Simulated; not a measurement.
# Heat capacity of AgCl from its phonons

AgCl, cubic, space group Fm3̄m (No. 225), with a = 5.597 Å. The phonons behind the curve were computed with PBE by linear response on a 4 × 4 × 4 mesh of wavevectors.

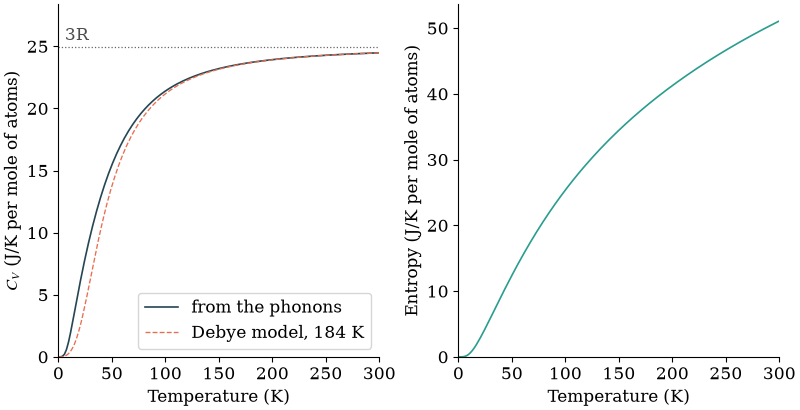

At 300 K the heat capacity is 24.5 J/K per mole of atoms, 98 % of the classical 3R = 24.9. It passes half of the classical value at 38 K. The highest phonon frequency is 181 cm⁻¹, which corresponds to 260 K: far below that temperature the stiffest modes are hardly excited. The dashed line is a Debye model with 184 K, taken from the second moment of the spectrum. It departs most near 24 K, where it is 3.8 J/K lower than the sum over the computed modes. The vibrational entropy at 300 K is 51.0 J/K per mole of atoms. The calculation is harmonic and at constant volume, so a measured heat capacity at constant pressure lies somewhat higher at high temperature.

Cost of the run (DFPT phonons, PBE, AgCl, 2 atoms, k-mesh 8×8×8, cutoff 420 eV, q-mesh 4×4×4): 74 s of wall time on 4 threads of Arm Neoverse V2, shared host.
